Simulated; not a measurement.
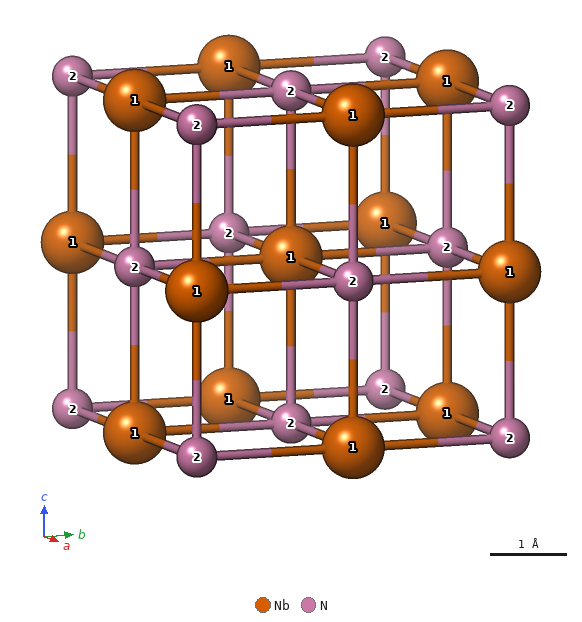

The structure (ball-and-stick view of the cell 4 times as large as that of the calculation, set on its symmetry axes, seen slightly off an axis; atoms are numbered from 1 in the order of the input). Near neighbours in the crystal (not all of them lie inside the picture): Nb has 6 N at 2.24 Å; N has 6 Nb at 2.24 Å.

# Single-point calculation of NbN

NbN (2 atoms in the cell), computed with DFT, PBE, plane waves, PAW, no spin polarisation.

The structure derives from an entry of the Crystallography Open Database. Figures and captions count atoms from 1; the log counts them from 0 in places.

### Input file
```yaml
crystal:
  lattice:
    - [0.0, 2.2375403388, 2.2375403388]
    - [2.2375403388, 0.0, 2.2375403388]
    - [2.2375403388, 2.2375403388, 0.0]
  atoms:
    - { symbol: Nb, position: [0.5, 0.5, 0.5] }
    - { symbol: "N", position: [0.0, 0.0, 0.0] }
kpoints:
  mp_grid: { grid: [13, 13, 13] }
scf:
  occupations: { method: tetrahedron }
hamiltonian:
  xc: pbe
  pseudopotentials: { kind: paw }
output:
  forces: true
  stress: true
  eigenvalues: true
  efg: { contact_densities: true }
  write_density: true
  write_potential: true
  elf: true
  volumetric_format: npy
basis:
  ecutwfc: "400 eV"
```

Run on 1 thread of Arm Neoverse V1, 24 GiB of memory available, shared host.

Command:
```bash
dft run input.yaml --threads 1 --pin off --max-ram 2048MiB --backend cpu --events-out ev --progress --plain --runs-dir out
```

### Log
```
Warning: output.forces, output.stress, relax.cell or npt_langevin: where a Kohn–Sham band that disperses or a degenerate level is filled in part under the method tetrahedron, the forces or the stress that this run publishes need not agree with its energy (scf.occupations.method in the input reference, under Limitations); prefer a smearing scheme for the forces or the stress
Warning: basis.ecutwfc = 400 eV is below the records' recommended 420 eV, and the density's cutoff is lower with it unless basis.ecutrho_ratio is high enough to keep the records' density cutoff: compare with a run at a higher cutoff
Nb: output.efg is read without spin–orbit coupling, which moves field gradients at and beside such atoms by some per cent and up to a factor of two; PAW files take it under magnetization.noncollinear and magnetization.spin_orbit
Engine: dft, aarch64-unknown-linux-gnu
Pseudopotentials: kind: paw
Pseudopotential: Nb, paw, valence charge 13, recommended cutoff 420 eV (normal), Nb.paw
Pseudopotential: N, paw, valence charge 5, recommended cutoff 420 eV (normal), N.paw
Functional definition: PBE
  parameter kappa = 0.804
  parameter beta = 0.06672455060314922
  exchange = pbe_x(kappa = kappa, mu = beta*pi^2/3)
  correlation = pbe_c(beta = beta)
Crystal: 2 atoms, lattice volume = 22.405 Å³
Basis set: ecut = 400 eV, 411 PW (Γ), exchange–correlation on 48×48×48 points (8 copies of the dense FFT grid, shifted against one another)
Bands: 13, of which v1, the nominal top of the filled ones, is band 9 counted from 1 (8 counted from 0)
Symmetry: 48 space group operations
Space group: Fm-3m (ITA 225), of the structure as read, at distance tolerance 2.8e-5 Å
k-points: 84 of 2197
Non-local potential: Nb, projectors of the file, l = 0: 3, l = 1: 2, l = 2: 2, l = 3: 1
Non-local potential: N, projectors of the file, l = 0: 2, l = 1: 2, l = 2: 1
PAW form: soft (Blöchl's): semilocal exchange-correlation on the pseudo side does not see the compensation charge
PAW one-centre angular grid: Nb, 590 points (default); XC on 64 Gauss nodes
PAW one-centre angular grid: N, 110 points (default); XC on 64 Gauss nodes
Initial density: superposition of atomic densities (neutral atoms: chi_scale 0, normalization atom), corrected by the library's trained network
Initial wavefunctions: pseudopotential atomic-orbital guess
Functional: x = pbe(κ = 0.804, μ = 0.2195149727645171), c = pbe(β = 0.06672455060314922)
SCF iter   1: F=—  HF=-4938.182049 eV  |F-HF|=—  |Δ(HF+E_count)|=         —  Δρ=2.48e-3  dr2=6.49e-4  ethr=1.77e-3  ⟨swp⟩=5.6  Hψ=12770  notcnv=0
automatic band count: the SCF goes on with 17 bands, as 13 were too few: the levels above may hold too much charge
preconditioner: auto → none  [metal: no gap  n_scr=8 (ndim 8)  ℏωp=24.8 eV  f_vac=0.000  sad-step TF]
SCF iter   2: F=—  HF=-4938.182200 eV  |F-HF|=—  |Δ(HF+E_count)|=   1.51e-4  Δρ=1.41e-3  dr2=2.16e-4  ethr=3.61e-6  ⟨swp⟩=2.5  Hψ=3044  notcnv=0  defer=235
SCF iter   3: F=—  HF=-4938.182362 eV  |F-HF|=—  |Δ(HF+E_count)|=   1.63e-4  Δρ=1.31e-3  dr2=4.23e-4  ethr=1.20e-6  ⟨swp⟩=2.1  Hψ=2054  notcnv=0  defer=235
SCF iter   4: F=—  HF=-4938.182289 eV  |F-HF|=—  |Δ(HF+E_count)|=   7.34e-5  Δρ=1.06e-4  dr2=1.65e-6  ethr=1.20e-6  ⟨swp⟩=2.2  Hψ=1986  notcnv=0  defer=235
SCF iter   5: F=—  HF=-4938.182290 eV  |F-HF|=—  |Δ(HF+E_count)|=   9.99e-7  Δρ=4.91e-5  dr2=3.45e-7  ethr=9.14e-9  ⟨swp⟩=2.1  Hψ=2277  notcnv=0  defer=235
SCF iter   6: F=-4938.182290 eV  HF=-4938.182290 eV  |F-HF|=1.36e-8  |Δ(HF+E_count)|=   2.45e-7  Δρ=9.21e-6  dr2=1.61e-8  ethr=5.56e-10  ⟨swp⟩=8.6  Hψ=7251  notcnv=0
SCF 1 converged in 6 iterations: F = -4938.182290 eV  dr2 = 1.61e-8
  greatest PAW one-centre occupation: 0.998 electrons in one spin orbital (limit 2), on the Nb atom at site 0 (counted from 0), in its partial waves of l = 0
SCF converged after 6 iterations
Stability not checked: this state was not tested for a lower state beside it, because cold or Methfessel-Paxton smearing, or corrected tetrahedra, fill the levels in a way that the test cannot read (fill_not_monotonic; see scf.lower_state_search)
Free energy (F): -4938.182290 eV
Harris-Foulkes:  -4938.182290 eV  (|F-HF|=1.36e-8)
Internal energy: -4938.182266 eV  (E = F + TS)
E sigma→0 (E₀):  -4938.182290 eV
Entropy (-TS):   -0.000023 eV (-0.012 meV/atom)
Fermi energy:    19.347650 eV
--- Per-component energies (eV) ---
  E_band       = -29.966902
  E_kinetic    = 524.700978
  E_local      = -760.374503  (includes V_loc(G=0)·N_el)
  E_nonlocal   = 163.489195
  E_hartree    = 228.782890
  E_xc         = -236.086681
  E_vxc        = -290.071197  (∫ρ·V_xc dr)
  E_paw        = -3199.742571  (= ΣΔE_a)
  E_vpaw       = -125.275174  (= ΣTr[D̂ρ^β])
  E_aug_tail   = 0.000091  (compensation charges beyond the density's cutoff)
  E_ewald      = -1658.951666
  E_smearing   = -0.000023  (= −TS)
  E_closure    = -0.000000  (closes the sum)
  Σ components = -4938.182290   (vs F -4938.182290, Δ=0.00e0)
--- Forces (eV/Å), atoms counted from 1 ---
  atom   1  Nb     0.00000000     0.00000000     0.00000000
  atom   2  N     -0.00000000     0.00000000    -0.00000000
  max |Σ_I F_I| component: 1.89e-29 eV/Å
--- Stress (GPa, compression-positive) ---
      -10.346903       0.000000       0.000000
        0.000000     -10.346903      -0.000000
        0.000000       0.000000     -10.346903
  P = ⅓ Tr σ = -10.3469 GPa (-103.469 kbar)
--- PAW observables at the nuclei: V_zz in 10²¹ V/m², potentials from the cell's mean, atoms counted from 1 ---
  atom   1  Nb V_zz =    -0.000000   η = 0.0000   by run symmetry: forbidden
            electrostatic potential = -6143.959805 V   contact ρ = 540900.640642 e/Å³
  atom   2  N  V_zz =    -0.000000   η = 0.0000   by run symmetry: forbidden
            electrostatic potential = -524.827353 V   contact ρ = 1414.637503 e/Å³
--- Band table (eV; the first three rows and the last of 84) ---
  k-point 0: bands = ["-37.0567", "-12.7704", "-12.7704", "-12.7704", "2.1125", "16.1927", "16.1927", "16.1927", "17.4961", "17.4961", "17.4961", "19.2238", "19.2238", "22.1154", "28.7753", "41.1019", "41.1019"]
  k-point 1: bands = ["-37.0507", "-12.8235", "-12.7750", "-12.7750", "2.2277", "15.5483", "15.7080", "15.7080", "17.6940", "17.6940", "17.8204", "19.7754", "19.7754", "22.4701", "29.1300", "39.8996", "40.4381"]
  k-point 2: bands = ["-37.0340", "-12.9680", "-12.7874", "-12.7874", "2.5515", "14.3724", "14.8477", "14.8477", "18.1240", "18.1240", "18.2609", "20.9729", "20.9729", "23.3284", "30.0335", "37.9896", "38.7257"]
  k-point 83: bands = ["-36.9171", "-13.3113", "-13.2407", "-13.0637", "3.4145", "12.9188", "13.5419", "13.5635", "18.9245", "19.6297", "21.8806", "22.4520", "23.6685", "30.0725", "30.4838", "31.0046", "34.5818"]
```

### File rho_z.tsv
```
# z_ang	rho[e/angstrom^3]
# format = dft-planar-average/11
# lattice	0.000000000	2.237540339	2.237540339
# lattice	2.237540339	0.000000000	2.237540339
# lattice	2.237540339	2.237540339	0.000000000
# sites	2
# site	41	2.237540339	2.237540339	2.237540339
# site	7	0.000000000	0.000000000	0.000000000
0.000000	7.133708e-1
0.131848	7.034604e-1
0.263697	6.744225e-1
0.395545	6.333799e-1
0.527393	6.000494e-1
0.659242	6.006043e-1
0.791090	6.518752e-1
0.922938	7.506406e-1
1.054787	8.750465e-1
1.186635	9.948571e-1
1.318483	1.085444e0
1.450332	1.137436e0
1.582180	1.153710e0
1.714028	1.137436e0
1.845877	1.085444e0
1.977725	9.948571e-1
2.109573	8.750465e-1
2.241422	7.506406e-1
2.373270	6.518752e-1
2.505118	6.006043e-1
2.636967	6.000494e-1
2.768815	6.333799e-1
2.900663	6.744225e-1
3.032512	7.034604e-1
```

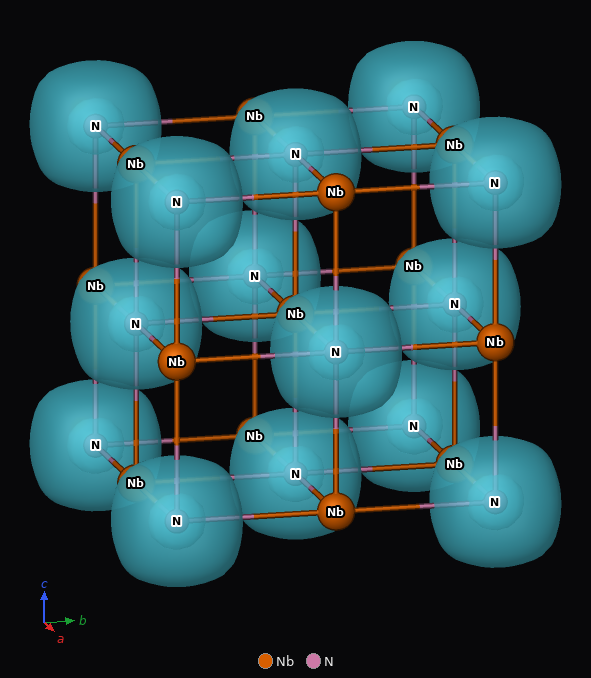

Isosurface of the ELF at 0.6 (cyan), seen slightly off an axis. Core shells and regions of very low density are left out. Sticks mark near contacts. The outline is the cell set on symmetry axes. Profiles from the grid: Nb–N (2.24 Å): the ELF is about 0.15 at the midpoint. The fields are those of the smooth PAW valence density.

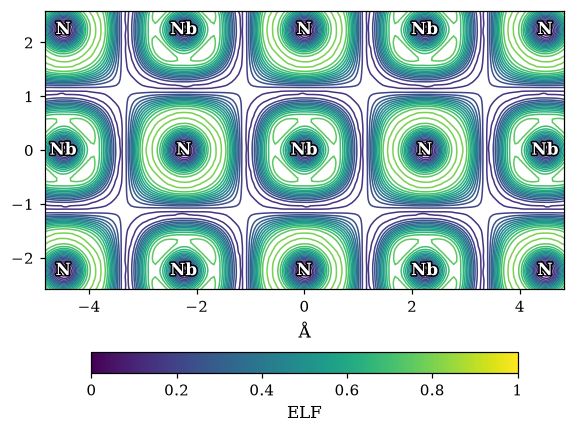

ELF on the (001) plane of the conventional cell. Atoms in the plane: Nb and N. Nb–N (2.24 Å): the ELF is about 0.15 at the midpoint. The strong features right at Nb lie inside the PAW spheres (semicore, d or f shells) and say nothing about bonding.

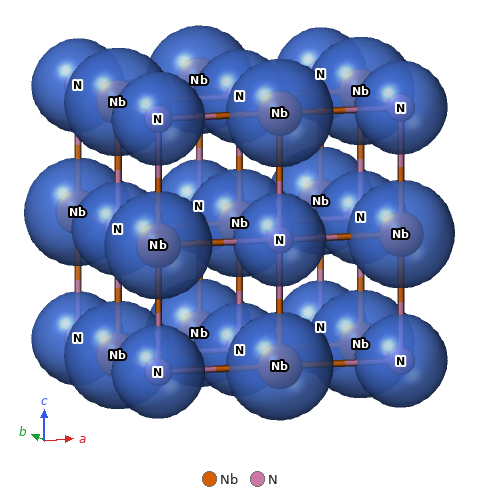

Isosurface of the valence charge density (pseudo) at 0.8 e/Å³ (blue), seen slightly off an axis. Sticks mark near contacts. The outline is the cell set on symmetry axes. At this value the density breaks into separate islands; it holds about 70 % of the electrons treated as valence (semicore included). It is pinched off along the Nb–N (2.24 Å) contacts. On the grid the lowest density along these lines, outside the cores, is 0.5 e/Å³ (Nb–N, 2.24 Å).

### Results in brief

| quantity | value |
| --- | --- |
| outcome | converged |
| space group (tolerance 0.01 Å) | Fm-3m (225) |
| electrons treated | 18 |
| free energy | −4938.1823 eV |
| Fermi energy | 19.348 eV |
| pressure | −10.35 GPa |
| largest force (length of the vector) | under 0.001 eV/Å |
| wall time | 3.7 s |
| peak memory | 0.35 GiB |

Settings chosen away from the usual ones: scf.occupations.width = null, scf.occupations.method = "tetrahedron", basis.ecutwfc = "400 eV". The program warns: the cutoff is below the recommended one; the field gradients leave out spin–orbit coupling; forces and stress from tetrahedron occupations may miss the slope of the energy.
